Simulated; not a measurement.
# YbSn: valence photoemission at five photon energies

YbSn, tetragonal, space group P4/mmm (No. 123), with a = 3.507 Å and c = 4.400 Å. An LDA+U calculation by the program (a plane-wave cutoff of 420 eV and 12 × 12 × 10 k-points); the density of states was taken on 16 × 16 × 12 k-points. An effective U acts on Yb f (6 eV). Each shell's density of states is weighted with its atomic cross section and its angular factor (linearly polarised light, analyser at 30°) and broadened (Gaussian of 0.35 eV, Lorentzian of 0.05 eV growing by 0.05 eV per eV of depth).

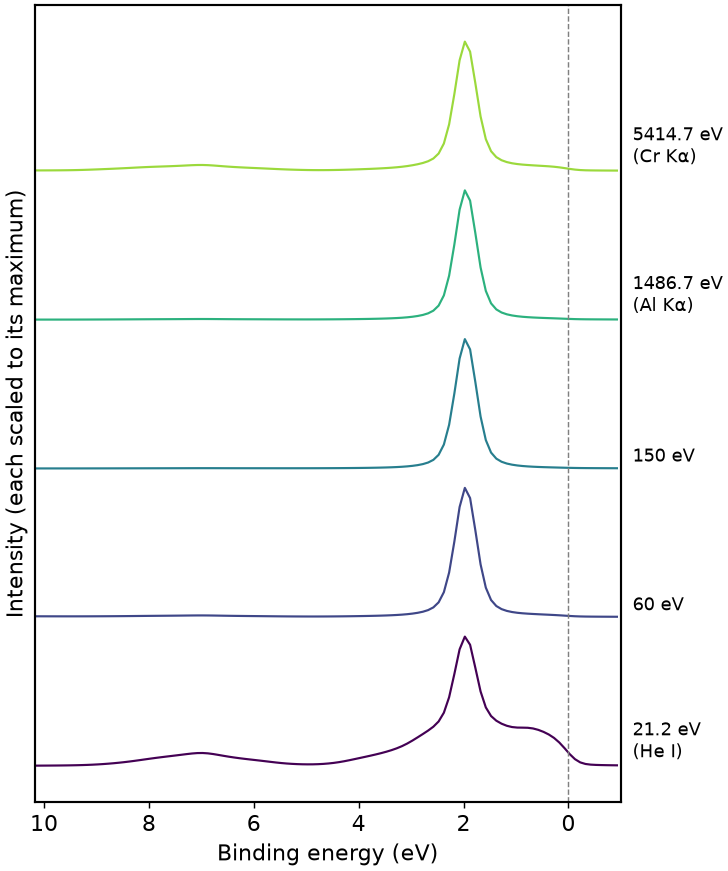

Shares of the plotted intensity:

```
    photon energy  Yb 4f (%)  Yb 5d (%)  Sn 5p (%)  Sn 5s (%)
   21.2 eV (He I)         29         40         31          0
            60 eV         87          5          1          2
           150 eV         99          0          0          1
1486.7 eV (Al Kα)         96          1          1          1
5414.7 eV (Cr Kα)         72          4          8         12
```

The strongest peak in the plot stays near 2.0 eV at every photon energy. Yb 4f gives 29 % of the plotted intensity at 21.2 eV and 72 % at 5414.7 eV. Other strong lines lie outside the plot: Sn 4d at 20.9 eV (with 60 eV photons) and Yb 5p at 23.0 eV (with 5414.7 eV photons). Measured levels of such inner shells lie deeper. Spin–orbit coupling, left out here, splits the Sn 4d and Yb 5p lines.

The levels are Kohn–Sham ones, so measured peaks can lie elsewhere, and satellites and background are missing. Spin–orbit coupling is left out; it splits the Yb 4f level in two, over 1 eV apart.

Run time: 3.3 min on 2 threads of Arm Neoverse V1, shared host (SCF, bands and DOS, LDA+U, spin-polarised, YbSn, 2 atoms, k-mesh 12×12×10, cutoff 420 eV, dense mesh 16×16×12).
